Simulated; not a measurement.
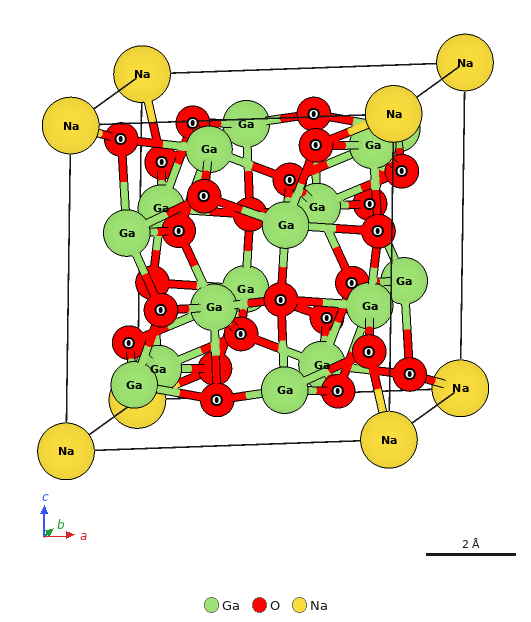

Figure 1. The structure as given in the input (ball-and-stick view of the cell of the calculation, seen slightly off an axis). An atom can appear more than once, as a periodic image.

**Single-point calculation of NaGa16O24 (part 1 of 2)**

The run: single-point calculation of NaGa16O24 (defect cell, 41 atoms in the cell). Method and program: DFT, PBE, plane waves, PAW, spin-polarised.

The structure derives from a Materials Project entry.

Output
```
Engine: dft, aarch64-unknown-linux-gnu
Pseudopotentials: kind: paw
Pseudopotential: Ga, paw, valence charge 13, recommended cutoff 420 eV (normal), Ga.paw
Pseudopotential: O, paw, valence charge 6, recommended cutoff 420 eV (normal), O.paw
Pseudopotential: Na, paw, valence charge 9, recommended cutoff 420 eV (normal), Na.paw
Functional definition: PBE
  parameter kappa = 0.804
  parameter beta = 0.06672455060314922
  exchange = pbe_x(kappa = kappa, mu = beta*pi^2/3)
  correlation = pbe_c(beta = beta)
Crystal: 41 atoms, lattice volume = 402.366 Å³
Basis set: ecut = 420 eV, 7815 PW (Γ), exchange–correlation on 150×150×150 points (27 copies of the dense FFT grid, shifted against one another)
Bands: 222, of which v1, the nominal top of the filled ones, is band 181 counted from 1 (180 counted from 0)
Symmetry: 6 space group operations
Space group: R-3 (ITA 148), of the structure as read, at distance tolerance 7.4e-5 Å
Magnetic group: BNS 148.17 (UNI 1247), of the structure as read, at distance tolerance 7.4e-5 Å
k-points: 2 of 8
Non-local potential: Ga, projectors of the file, l = 0: 2, l = 1: 2, l = 2: 3, l = 3: 1
Non-local potential: O, projectors of the file, l = 0: 2, l = 1: 2, l = 2: 1
Non-local potential: Na, projectors of the file, l = 0: 3, l = 1: 2, l = 2: 1
PAW form: soft (Blöchl's): semilocal exchange-correlation on the pseudo side does not see the compensation charge
PAW one-centre angular grid: Ga, 590 points (default); XC on 64 Gauss nodes
PAW one-centre angular grid: O, 110 points (default); XC on 64 Gauss nodes
PAW one-centre angular grid: Na, 110 points (default); XC on 64 Gauss nodes
Initial density: superposition of atomic densities (chi_scale 0.1, normalization cell, long waves kept (reshape's long-wave potential 0.18 eV rms))
Starting moments: Σ|m| = 0.999 μB on 9 of 41 sites
Initial wavefunctions: pseudopotential atomic-orbital guess
Functional: x = pbe(κ = 0.804, μ = 0.2195149727645171), c = pbe(β = 0.06672455060314922)
iter 1 solved again at ethr=7.36e-3 eV; its pass at ethr=1.00e-1 eV (dr2=2.66e1 eV) is discarded
SCF iter   1: F=—  HF=-75652.308921 eV  |F-HF|=—  |Δ(HF+E_count)|=         —  Δρ=5.76e-2 (↑5.31e-2 ↓5.76e-2)  dr2=2.65e1  dr2_m=1.14e-1  M=0.500 μB ∫|m|=0.536 μB  β_m=0.30  ethr=7.36e-3  ⟨swp⟩=3.0  Hψ=4293  notcnv=0
preconditioner: auto → Resta (q_TF=auto, 2.679 Å⁻¹)  ε∞=4.4  [insulator: Δε(μ)=0.032 eV  Ē_g=19.153 eV  σ=0.010 eV  W_gap=0.67  n_scr=134 (ndim 8)  ℏωp=35.1 eV  f_vac=0.000  D(μ)=38.58/eV (n_scr^D=492)  ε∞_Penn≈4.4]
spin=Collinear: Resta preconditioning applied to the charge; magnetization (m = ρ↑ − ρ↓) channel mixes plain (no charge-response kernel on spin).
SCF iter   2: F=—  HF=-75646.839931 eV  |F-HF|=—  |Δ(HF+E_count)|=    5.47e0  Δρ=3.92e-2 (↑3.63e-2 ↓3.92e-2)  dr2=1.25e1  dr2_m=5.90e-2  M=0.500 μB ∫|m|=0.537 μB  β_m=0.30  ethr=7.33e-3  ⟨swp⟩=5.5  Hψ=1810  notcnv=0
iter 3 solved again at ethr=1.94e-4 eV; its pass at ethr=3.48e-3 eV (dr2=7.00e-1 eV) is discarded
SCF iter   3: F=—  HF=-75642.954042 eV  |F-HF|=—  |Δ(HF+E_count)|=    3.89e0  Δρ=9.87e-3 (↑9.87e-3 ↓8.71e-3)  dr2=6.88e-1  dr2_m=3.13e-2  M=0.499 μB ∫|m|=0.539 μB  β_m=0.30  ethr=1.94e-4  ⟨swp⟩=5.2  Hψ=4288  notcnv=0
SCF iter   4: F=—  HF=-75642.682438 eV  |F-HF|=—  |Δ(HF+E_count)|=   2.72e-1  Δρ=5.16e-3 (↑4.04e-3 ↓5.16e-3)  dr2=2.59e-1  dr2_m=1.65e-2  M=0.499 μB ∫|m|=0.540 μB  β_m=0.30  ethr=1.91e-4  ⟨swp⟩=5.5  Hψ=2566  notcnv=0
SCF iter   5: F=—  HF=-75642.707802 eV  |F-HF|=—  |Δ(HF+E_count)|=   2.54e-2  Δρ=3.93e-3 (↑3.93e-3 ↓3.35e-3)  dr2=6.58e-2  dr2_m=8.76e-3  M=0.499 μB ∫|m|=0.541 μB  β_m=0.30  ethr=7.17e-5  ⟨swp⟩=7.5  Hψ=2716  notcnv=0  defer=2
SCF iter   6: F=—  HF=-75642.704180 eV  |F-HF|=—  |Δ(HF+E_count)|=   3.62e-3  Δρ=2.19e-3 (↑2.19e-3 ↓1.72e-3)  dr2=1.98e-2  dr2_m=4.67e-3  M=0.499 μB ∫|m|=0.542 μB  β_m=0.30  ethr=1.82e-5  ⟨swp⟩=5.0  Hψ=1948  notcnv=0
SCF iter   7: F=—  HF=-75642.706303 eV  |F-HF|=—  |Δ(HF+E_count)|=   2.12e-3  Δρ=9.21e-4 (↑9.17e-4 ↓9.21e-4)  dr2=1.58e-3  dr2_m=2.52e-3  M=0.499 μB ∫|m|=0.542 μB  β_m=0.30  ethr=5.49e-6  ⟨swp⟩=7.5  Hψ=2332  notcnv=0  defer=2
Mixer restart at iter 7: flushing history
spin-set hold released at iteration 7 (site moments contracting): the magnetisation degrees of freedom join the quasi-Newton model from the next iteration; the mixer history was flushed
SCF iter   8: F=—  HF=-75642.707470 eV  |F-HF|=—  |Δ(HF+E_count)|=   1.17e-3  Δρ=6.77e-4 (↑6.77e-4 ↓6.64e-4)  dr2=8.47e-4  dr2_m=1.36e-3  M=0.499 μB ∫|m|=0.543 μB  β_m=0.65  ethr=4.38e-7  ⟨swp⟩=3.0  Hψ=1980  notcnv=0
SCF iter   9: F=—  HF=-75642.709384 eV  |F-HF|=—  |Δ(HF+E_count)|=   1.91e-3  Δρ=2.28e-4 (↑2.14e-4 ↓2.28e-4)  dr2=3.19e-4  dr2_m=2.39e-5  M=0.500 μB ∫|m|=0.545 μB  β_m=0.56  ethr=2.35e-7  ⟨swp⟩=4.8  Hψ=2981  notcnv=0
SCF iter  10: F=—  HF=-75642.709138 eV  |F-HF|=—  |Δ(HF+E_count)|=   2.46e-4  Δρ=1.17e-4 (↑1.01e-4 ↓1.17e-4)  dr2=6.50e-5  dr2_m=1.57e-5  M=0.500 μB ∫|m|=0.545 μB  β_m=0.77  ethr=8.83e-8  ⟨swp⟩=4.0  Hψ=2111  notcnv=0
SCF iter  11: F=—  HF=-75642.709200 eV  |F-HF|=—  |Δ(HF+E_count)|=   6.22e-5  Δρ=3.16e-5 (↑3.16e-5 ↓2.56e-5)  dr2=6.92e-6  dr2_m=1.16e-6  M=0.500 μB ∫|m|=0.545 μB  β_m=0.88  ethr=1.80e-8  ⟨swp⟩=3.0  Hψ=2175  notcnv=0
SCF iter  12: F=—  HF=-75642.709203 eV  |F-HF|=—  |Δ(HF+E_count)|=   2.99e-6  Δρ=1.26e-5 (↑8.04e-6 ↓1.26e-5)  dr2=1.47e-6  dr2_m=3.60e-8  M=0.500 μB ∫|m|=0.545 μB  β_m=0.81  ethr=1.92e-9  ⟨swp⟩=4.0  Hψ=2199  notcnv=0
SCF iter  13: F=—  HF=-75642.709203 eV  |F-HF|=—  |Δ(HF+E_count)|=   2.44e-8  Δρ=6.86e-6 (↑6.86e-6 ↓5.53e-6)  dr2=3.97e-7  dr2_m=5.88e-9  M=0.500 μB ∫|m|=0.545 μB  β_m=0.86  ethr=4.07e-10  ⟨swp⟩=4.0  Hψ=2284  notcnv=0
SCF iter  14: F=—  HF=-75642.709203 eV  |F-HF|=—  |Δ(HF+E_count)|=   1.19e-7  Δρ=3.19e-6 (↑3.13e-6 ↓3.19e-6)  dr2=1.07e-7  dr2_m=1.35e-10  M=0.500 μB ∫|m|=0.545 μB  β_m=0.79  ethr=1.10e-10  ⟨swp⟩=3.0  Hψ=2038  notcnv=0
SCF iter  15: F=-75642.709203 eV  HF=-75642.709203 eV  |F-HF|=1.71e-8  |Δ(HF+E_count)|=   1.95e-9  Δρ=1.18e-6 (↑1.08e-6 ↓1.18e-6)  dr2=1.33e-8  dr2_m=3.18e-10  M=0.500 μB ∫|m|=0.545 μB  ethr=2.97e-11  ⟨swp⟩=3.0  Hψ=1907  notcnv=0
SCF 1 converged in 15 iterations: F = -75642.709203 eV  dr2 = 1.33e-8
  Residual-converged pass: ⟨swp⟩=2.0  Hψ=1602  notcnv=0  max |occ|·‖R‖ = 2.7e-6 eV (tolerance 6.7e-6 eV)  dr2=1.32e-8  dr2_m=3.14e-10  dr2_onsite=1.35e-8  max |Δocc| = 9.1e-14
  greatest PAW one-centre occupation: 1.002 electrons in one spin orbital (limit 2), on the Na atom at site 40 (counted from 0), in its partial waves of l = 1
```

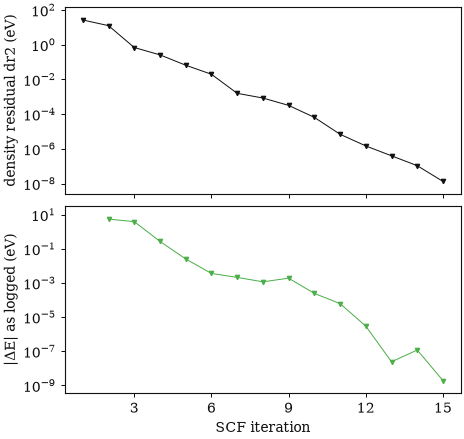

Figure 2. Convergence of the self-consistent field: density residual dr2 and size of the energy change against the SCF iteration. The residual falls at every step.

```
SCF converged after 15 iterations
Magnetization: 0.4997 μB (180.7499 up, 180.2501 down)
Absolute magnetization: 0.5055 μB (∫|ρ↑−ρ↓|, with the PAW one-centre terms)
Spin contamination: 0.0000 ħ² per cell (⟨S²⟩ above its minimum at these occupations)
Per-site moments (μB) at R_I (Å): [(0.005013173952673617, 0.8060998441290994), (0.005047409580237911, 0.805923813790053), (0.0050474095802378865, 0.8059238137900531), (0.005047409580237537, 0.8059238137900531), (0.005945199401943568, 0.7908417585502495), (0.005328173839580722, 0.7935629895707641), (0.005328173839580559, 0.7935629895707641), (0.005328173839580846, 0.7935629895707643), (0.00501317395267369, 0.8060998441290993), (0.005047409580237861, 0.8059238137900531), (0.005047409580237631, 0.8059238137900531), (0.005047409580237581, 0.8059238137900532), (0.005945199401943772, 0.7908417585502497), (0.005328173839580681, 0.7935629895707642), (0.005328173839580789, 0.7935629895707641), (0.005328173839581175, 0.7935629895707642), (0.009470549493682711, 0.7908417585502497), (0.008819795498431234, 0.7935629895707642), (0.009163617762152632, 0.8007901659502525), (0.008928792016605125, 0.8099324376948179), (0.009470549493682597, 0.7908417585502497), (0.008928792016604905, 0.8099324376948179), (0.008819795498430951, 0.7935629895707641), (0.0091636177621525, 0.8007901659502525), (0.009470549493682725, 0.7908417585502497), (0.009163617762152559, 0.8007901659502527), (0.008928792016605005, 0.8099324376948179), (0.00881979549843106, 0.7935629895707642), (0.009470549493682574, 0.7908417585502495), (0.008819795498430974, 0.7935629895707641), (0.009163617762152652, 0.8007901659502528), (0.008928792016605083, 0.8099324376948185), (0.00947054949368261, 0.7908417585502496), (0.009163617762152326, 0.800790165950253), (0.00892879201660483, 0.809932437694818), (0.008819795498431015, 0.7935629895707643), (0.009470549493682588, 0.7908417585502495), (0.008928792016605017, 0.8099324376948184), (0.008819795498431121, 0.7935629895707641), (0.009163617762152536, 0.8007901659502528), (0.0006750623076516301, 0.882508644282505)]
Free energy (F): -75642.709203 eV
Harris-Foulkes:  -75642.709203 eV  (|F-HF|=1.71e-8)
Internal energy: -75642.707271 eV  (E = F + TS)
E sigma→0 (E₀):  -75642.708237 eV
Entropy (-TS):   -0.001933 eV (-0.047 meV/atom)
Fermi energy:    12.886867 eV
--- Per-component energies (eV) ---
  E_band       = -169.979791
  E_kinetic    = 6213.480145
  E_local      = -35100.050218  (includes V_loc(G=0)·N_el)
  E_nonlocal   = 8200.619799
  E_hartree    = 15738.885034
  E_xc         = -2896.495410
  E_vxc        = -3221.836845  (∫ρ·V_xc dr)
  E_paw        = -36034.796279  (= ΣΔE_a)
  E_vpaw       = -7740.034234  (= ΣTr[D̂ρ^β])
  E_aug_tail   = 0.057197  (compensation charges beyond the density's cutoff)
  E_ewald      = -31764.407539
  E_smearing   = -0.001933  (= −TS)
  E_closure    = 0.000000  (closes the sum)
  Σ components = -75642.709203   (vs F -75642.709203, Δ=0.00e0)
--- Forces (eV/Å), atoms counted from 1 ---
  atom   1  Ga     0.00000000     0.00000000     0.01076520
  atom   2  Ga    -0.00244436    -0.01436306    -0.00790131
  atom   3  Ga    -0.01121659     0.00929841    -0.00790131
  atom   4  Ga     0.01366096     0.00506465    -0.00790131
  atom   5  Ga    -0.00000000     0.00000000    -0.00792200
  atom   6  Ga     0.00587957    -0.02374514     0.01191702
  atom   7  Ga    -0.02350368     0.00678072     0.01191702
  atom   8  Ga     0.01762411     0.01696443     0.01191702
  atom   9  Ga    -0.00000000    -0.00000000    -0.01076520
  atom  10  Ga     0.00244436     0.01436306     0.00790131
  atom  11  Ga     0.01121659    -0.00929841     0.00790131
  atom  12  Ga    -0.01366096    -0.00506465     0.00790131
  atom  13  Ga     0.00000000    -0.00000000     0.00792200
  atom  14  Ga    -0.00587957     0.02374514    -0.01191702
  atom  15  Ga     0.02350368    -0.00678072    -0.01191702
  atom  16  Ga    -0.01762411    -0.01696443    -0.01191702
  atom  17  O     -0.01134188    -0.00156889     0.00266383
  atom  18  O     -0.00056481     0.00037698     0.00704898
  atom  19  O      0.00594685     0.00530721    -0.00300249
  atom  20  O     -0.00155530    -0.00704510     0.01023856
  atom  21  O      0.00431225     0.01060680     0.00266383
  atom  22  O     -0.00532358     0.00486947     0.01023856
  atom  23  O      0.00060888     0.00030065     0.00704898
  atom  24  O      0.00162275    -0.00780373    -0.00300249
  atom  25  O      0.00702963    -0.00903791     0.00266383
  atom  26  O     -0.00756960     0.00249652    -0.00300249
  atom  27  O      0.00687888     0.00217562     0.01023856
  atom  28  O     -0.00004407    -0.00067763     0.00704898
  atom  29  O      0.01134188     0.00156889    -0.00266383
  atom  30  O      0.00056481    -0.00037698    -0.00704898
  atom  31  O     -0.00594685    -0.00530721     0.00300249
  atom  32  O      0.00155530     0.00704510    -0.01023856
  atom  33  O     -0.00702963     0.00903791    -0.00266383
  atom  34  O      0.00756960    -0.00249652     0.00300249
  atom  35  O     -0.00687888    -0.00217562    -0.01023856
  atom  36  O      0.00004407     0.00067763    -0.00704898
  atom  37  O     -0.00431225    -0.01060680    -0.00266383
  atom  38  O      0.00532358    -0.00486947    -0.01023856
  atom  39  O     -0.00060888    -0.00030065    -0.00704898
  atom  40  O     -0.00162275     0.00780373     0.00300249
  atom  41  Na     0.00000000     0.00000000    -0.00000000
  max |Σ_I F_I| component: 5.20e-18 eV/Å
--- Band table (eV) ---
  k-point 0 ↑: bands = ["-39.7888", "-12.0999", "-11.8143", "-11.8143", "-9.5723", "-9.1103", "-8.9053", "-8.9053", "-8.6523", "-8.5472", "-8.5472", "-8.2715", "-8.2715", "-8.2232", "-8.1389", "-8.1389", "-8.1043", "-8.0169", "-8.0169", "-7.9296", "-7.8924", "-7.8924", "-7.8320", "-7.7441", "-7.7441", "-7.6604", "-7.6337", "-7.6337", "-3.8612", "-3.8359", "-3.7913", "-3.7913", "-3.7611", "-3.7611", "-3.7390", "-3.7390", "-3.7180", "-3.7180", "-3.7019", "-3.7019",
      "-3.6920", "-3.6777", "-3.6777", "-3.6607", "-3.6560", "-3.6427", "-3.6427", "-3.6265", "-3.6265", "-3.6167", "-3.6108", "-3.6108", "-3.5927", "-3.5927", "-3.5922", "-3.5856", "-3.5791", "-3.5662", "-3.5662", "-3.5656", "-3.5432", "-3.5432", "-3.5329", "-3.5273", "-3.5273", "-3.5057", "-3.5018", "-3.5018", "-3.4840", "-3.4840", "-3.4708", "-3.4555", "-3.4555", "-3.4419", "-3.4372", "-3.4372", "-3.4199", "-3.4199", "-3.4143", "-3.4112",
      "-3.3930", "-3.3930", "-3.3807", "-3.3807", "-3.3766", "-3.3580", "-3.3580", "-3.3449", "-3.3419", "-3.3419", "-3.3337", "-3.3145", "-3.3145", "-3.3129", "-3.2860", "-3.1901", "-3.1864", "-3.1864", "-3.1144", "-3.1144", "-2.9242", "-2.9242", "-2.9082", "-2.7356", "-2.7356", "-2.6958", "-2.6958", "-2.6492", "2.2788", "2.4390", "2.5338", "2.5338", "3.0164", "3.3642", "3.3861", "3.3861", "3.4988", "3.5129", "3.5129", "3.7659",
      "4.1242", "4.2008", "4.2008", "4.3213", "4.3213", "5.1166", "5.1952", "5.1952", "5.3741", "5.3741", "5.4023", "5.5696", "5.5696", "5.6552", "5.8385", "5.8385", "5.8474", "6.0972", "6.4217", "6.4217", "6.4838", "6.6507", "6.6747", "6.6747", "6.7391", "6.7391", "6.7579", "7.0750", "7.0750", "7.2746", "7.2746", "7.2807", "7.3100", "7.3570", "7.3570", "7.4114", "7.7921", "7.7921", "7.9189", "8.0487",
      "8.0686", "8.0686", "8.2178", "8.2178", "8.3503", "8.3503", "8.3644", "8.4016", "8.4233", "8.4233", "8.4702", "8.4702", "8.5579", "8.5835", "8.5835", "8.6139", "8.6139", "8.6139", "8.7714", "8.7714", "12.6488", "14.7018", "14.7835", "14.7835", "14.9395", "15.0282", "15.0282", "15.2492", "15.3745", "15.5390", "15.6479", "15.6479", "15.7303", "15.9805", "15.9805", "17.1769", "17.4556", "17.4746", "17.4746", "18.0375",
      "18.4517", "18.6842", "18.6842", "18.9367", "19.0778", "19.0778", "19.1251", "19.1712", "19.1712", "19.4611", "19.4611", "19.5636", "19.6967", "19.6967", "19.9267", "20.1139", "20.1139", "20.3274", "20.4277", "20.4277", "20.9434", "21.0932"]
```

Cost: the run behind this (41 atoms in its input) needed 29 s of wall time on 4 threads of Arm Neoverse V2, with a peak memory of 1.9 GiB. The command was `dft run input.yaml --threads 4 --pin off --max-ram 10240MiB --backend cpu --events-out ev --progress --plain --runs-dir out`. The host was shared with other jobs. The program was a development build.
